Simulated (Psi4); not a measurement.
# SF6 (SMILES FS(F)(F)(F)(F)F): revPBE/6-31G(d) (spherical functions)

What is the vertical singlet–triplet gap of SF6 at revPBE/6-31G* (spherical functions)? 

The results are computed with Psi4 1.11.

1 further run of the same task is left out (set aside as unsound or not needed). Runs told in other sessions of the task aren't counted.

**Experimental background.**

The fluorine K-edge absorption of SF₆ gas was measured by photoion yield, with the photon energy calibrated against the Kγ line of helium-like oxygen. The first resonance, a₁g, lies at 688.448 ± 0.06 eV [1]. Earlier measurements tabulated with it fall within about 0.6 eV on either side [1]. Further peaks follow at 692.082, 694.217 and 696.296 eV, each ± 0.06 eV [1], and a t₂g resonance at 699.446 eV [3]. The middle three are blends, so each maximum is better compared with a simulated band than with a single transition. The accompanying TDDFT spectrum was shifted to match the first resonance [3], and therefore does not test its absolute energy.

For F 1s ionisation, an earlier XPS value of 694.6 eV is quoted beside an edge energy about 2.4 eV higher from the calibrated work [1]. The XPS value is the closer to the usual figure of about 695 eV. If it holds, the 696.296 eV peak lies above the threshold.

Hard X-ray photoelectron spectra of the gas show states with two 1s holes and one electron promoted to an empty valence orbital. Relative to the neutral ground state, the fluorine peaks lie near 1478.5 and 1485.0 eV, and the sulphur peak near 5168.5 eV with a shoulder near 5171.0 eV, all ± 0.7 eV [4]. Relativity raises the sulphur energies appreciably, so a calculation must include it.

Potassium-ion energy loss in K + SF₆ collisions gives vertical electron affinities of −2.77 ± 0.14 and −6.33 ± 0.10 eV from fitted peaks [2]. The second is related to a dissociative attachment resonance near 5.4 eV that yields F⁻, a mismatch of 0.9 eV being considered acceptable [2].

A weak feature at lower energy loss gives 0.95 ± 0.11 eV, attributed to intact SF₆⁻ and found to agree with earlier adiabatic affinities [2]. Its reading as a vertical affinity is doubtful, because the S–F bonds lengthen markedly on attachment. An earlier adiabatic value of 0.32 ± 0.15 eV at 0 K, also quoted there [2], is far below the usual value of about 1.0 eV.

Sources

[1] "A new benchmark of soft X-ray transition energies of Ne, CO2, and SF6: paving a pathway towards ppm accuracy" (2022, doi:10.1140/epjd/s10053-022-00355-0)
[2] "SF6 Negative Ion Formation in Charge Transfer Experiments" (2024, doi:10.3390/molecules29174118)
[3] "A new benchmark of soft X-ray transition energies of Ne, CO$_2$, and SF$_6$: paving a pathway towards ppm accuracy" (2022, arXiv:2203.03725)
[4] "Cationic double K-hole pre-edge states of CS2 and SF6" (2017, doi:10.1038/s41598-017-13607-6)

The runs below aren't set against these values.

### 1 Starting point

SF6 has 7 atoms, charge 0, and is taken as a singlet. As SMILES, `FS(F)(F)(F)(F)F`. Geometry: relaxed at PBE0-D4/def2-TZVP.

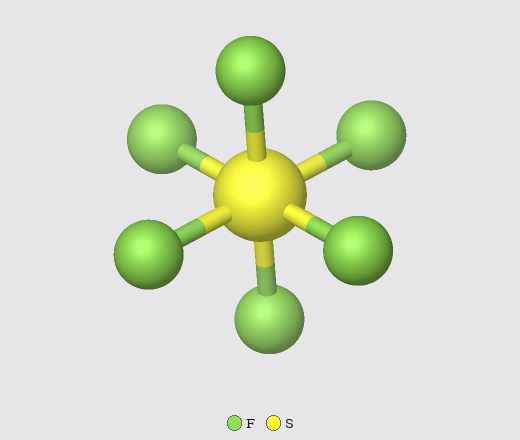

Viewed from a chosen angle; fluorine green, sulfur yellow.

### 2 Energy and gradient at revPBE/6-31G(d) (spherical functions)

Contents of f6s.inp:

```
memory 2200 MB

molecule {
  0 1
  F     -0.566040    -1.308390     0.646140
  S      0.000000     0.000000     0.000000
  F      1.164640     0.012530     1.045590
  F     -1.164600    -0.012550    -1.045640
  F      0.565990     1.308430    -0.646120
  F     -0.879260     0.858880     0.969040
  F      0.879260    -0.858900    -0.969010
  units angstrom
  symmetry c1
}

set {
  basis                6-31G*
  puream               true
  e_convergence        1e-09
  d_convergence        1e-08
  scf_type             pk
  dft_radial_points    99
  dft_spherical_points 590
}

gradient('revpbe')
print_variables()
```

The run is started by

```sh
$ psi4 -i f6s.inp -o f6s.out -n 1
```

f6s.out:

```text
[...]
  Running in c1 symmetry.
[...]
  Nuclear repulsion =  565.564093798421709
[...]
  Multiplicity = 1
[...]
  Nalpha       = 35
  Nbeta        = 35
[...]
    Number of basis functions: 102
[...]
   @RKS iter   1:  -996.61309165690295    6.87650e-01   7.73975e-03 ADIIS/DIIS
[...]
   @RKS iter   9:  -996.80999308587934   -1.59162e-12   7.97730e-09 DIIS
[...]
    Orbital Energies [Eh]
    ---------------------
    Doubly Occupied:
       1A    -88.496674     2A    -24.333555     3A    -24.333511
       4A    -24.333508     5A    -24.333507     6A    -24.333429
       7A    -24.333427     8A     -8.042392     9A     -6.060940
      10A     -6.060940    11A     -6.060940    12A     -1.297771
      13A     -1.173384    14A     -1.173383    15A     -1.173381
      16A     -1.121163    17A     -1.121162    18A     -0.731841
      19A     -0.593208    20A     -0.593208    21A     -0.593206
      22A     -0.477705    23A     -0.477705    24A     -0.477704
      25A     -0.460908    26A     -0.460906    27A     -0.394920
      28A     -0.394919    29A     -0.394918    30A     -0.386935
      31A     -0.386934    32A     -0.386934    33A     -0.347380
      34A     -0.347379    35A     -0.347379
[...]
  @RKS Final Energy:  -996.80999308587934
   => Energetics <=
    Nuclear Repulsion Energy =            565.5640937984217089
    One-Electron Energy =               -2509.3545288643786080
    Two-Electron Energy =                1035.4159641289543288
    DFT Exchange-Correlation Energy =     -88.4355221488767995
    Empirical Dispersion Energy =           0.0000000000000000
    VV10 Nonlocal Energy =                  0.0000000000000000
    Total Energy =                       -996.8099930858793414
[...]
 Multipole Moments:
 ------------------------------------------------------------------------------------
     Multipole            Electronic (a.u.)      Nuclear  (a.u.)        Total (a.u.)
 ------------------------------------------------------------------------------------
 L = 1.  Multiply by 2.5417464519 to convert [e a0] to [Debye]
 Dipole X            :          0.0000089            0.0000021            0.0000110
 Dipole Y            :         -0.0000093            0.0000000           -0.0000093
 Dipole Z            :          0.0000007            0.0000000            0.0000007
 Magnitude           :                                                    0.0000144
[...]
  -Total Gradient:
     Atom            X                  Y                   Z
    ------   -----------------  -----------------  -----------------
       1        0.016577519823     0.038325026983    -0.018874102979
       2        0.000003364267    -0.000004717864     0.000000359616
       3       -0.034129050780    -0.000388956565    -0.030618797237
       4        0.034132676044     0.000385002069     0.030610929926
       5       -0.016581402931    -0.038315591863     0.018874013302
       6        0.025729912620    -0.025104682643    -0.028366732292
       7       -0.025733049306     0.025103982324     0.028374382197
[...]
```

It took 29 s on 1 thread of AMD EPYC 7R43 (Zen 3), shared host; peak memory 0.92 GiB.

### 3 The triplet: a single-point energy at U-revPBE/6-31G(d) (spherical functions)

Contents of f6s.xyz:

```xyz
7
F6S
F     -0.566040    -1.308390     0.646140
S      0.000000     0.000000     0.000000
F      1.164640     0.012530     1.045590
F     -1.164600    -0.012550    -1.045640
F      0.565990     1.308430    -0.646120
F     -0.879260     0.858880     0.969040
F      0.879260    -0.858900    -0.969010
```

Contents of run.py:

```python
import numpy as np
from ase.calculators.psi4 import Psi4
from ase.io import read

a = read('f6s.xyz')
calc = Psi4(atoms=a, method='revpbe', basis='6-31G*', memory='2200MB', num_threads=1, charge=0, multiplicity=3, label='psi4-calc', reference='uks')
calc.psi4.set_options({'puream': True, 'e_convergence': 1e-09, 'd_convergence': 1e-08, 'scf_type': 'pk', 'dft_radial_points': 99, 'dft_spherical_points': 590, 'maxiter': 100})
a.calc = calc

print(f'energy: {a.get_potential_energy():.6f} eV')
```

The run is started by

```sh
$ python run.py
```

psi4-calc.dat:

```text
[...]
  Running in c1 symmetry.
[...]
  Nuclear repulsion =  565.564093798421709
[...]
  Multiplicity = 3
[...]
  Nalpha       = 36
  Nbeta        = 34
[...]
    Number of basis functions: 102
[...]
   @UKS iter   1:  -996.39304224969999    9.07699e-01   6.39070e-03 ADIIS/DIIS
[...]
   @UKS iter  65:  -996.53179358853265   -4.43379e-12   9.62353e-09 DIIS
[...]
   @S^2 Observed:                2.001246514E+00
[...]
    Orbital Energies [Eh]
    ---------------------
    Alpha Occupied:
       1A    -88.369425     2A    -24.332128     3A    -24.332082
       4A    -24.332080     5A    -24.332077     6A    -24.331998
       7A    -24.331995     8A     -7.939702     9A     -5.956585
      10A     -5.956584    11A     -5.956520    12A     -1.288653
      13A     -1.173230    14A     -1.173229    15A     -1.172990
      16A     -1.124766    17A     -1.124765    18A     -0.724787
      19A     -0.588490    20A     -0.588489    21A     -0.586655
      22A     -0.487235    23A     -0.487234    24A     -0.476176
      25A     -0.459144    26A     -0.459142    27A     -0.408135
      28A     -0.408134    29A     -0.404855    30A     -0.395946
      31A     -0.390170    32A     -0.390168    33A     -0.366753
      34A     -0.353611    35A     -0.353610    36A     -0.059417
[...]
  @UKS Final Energy:  -996.53179358853265
   => Energetics <=
    Nuclear Repulsion Energy =            565.5640937984217089
    One-Electron Energy =               -2510.5046459871846309
    Two-Electron Energy =                1036.9005964510781723
    DFT Exchange-Correlation Energy =     -88.4918378508478725
    Empirical Dispersion Energy =           0.0000000000000000
    VV10 Nonlocal Energy =                  0.0000000000000000
    Total Energy =                       -996.5317935885326506
  UHF NO Occupations:
  HONO-2 :   34  A 1.9999105
  HONO-1 :   35  A 1.0000000
[...]
 Multipole Moments:
 ------------------------------------------------------------------------------------
     Multipole            Electronic (a.u.)      Nuclear  (a.u.)        Total (a.u.)
 ------------------------------------------------------------------------------------
 L = 1.  Multiply by 2.5417464519 to convert [e a0] to [Debye]
 Dipole X            :          0.0000001            0.0000021            0.0000022
 Dipole Y            :         -0.0000082            0.0000000           -0.0000082
 Dipole Z            :         -0.0000025            0.0000000           -0.0000025
 Magnitude           :                                                    0.0000088
[...]
```

On the terminal:

```text
energy: -27117.011321 eV
```

Run time: 2.3 min. Hardware: 1 thread of AMD EPYC 7R43 (Zen 3), shared host; peak memory 0.93 GiB.

### 4 Results

Level: revPBE/6-31G* (spherical functions).

```
                                        quantity          value
                           singlet: total energy  -996.80999 Eh
                          singlet: dipole moment         0.00 D
                            singlet: HOMO energy       -9.45 eV
                            singlet: LUMO energy       -1.90 eV
                          singlet: HOMO–LUMO gap        7.56 eV
               singlet: largest force on an atom     2.358 eV/Å
                           triplet: total energy  -996.53179 Eh
                          triplet: dipole moment         0.00 D
     triplet: HOMO energy (highest over α and β)       -1.62 eV
                                   triplet: ⟨S²⟩          2.001
vertical energy of the triplet above the singlet       7.570 eV
```

What this shows: At this shape the triplet lies 7.57 eV (175 kcal/mol) above the singlet. The largest force (singlet) is 2.36 eV/Å: the shape isn't a stationary point for this species at this level.
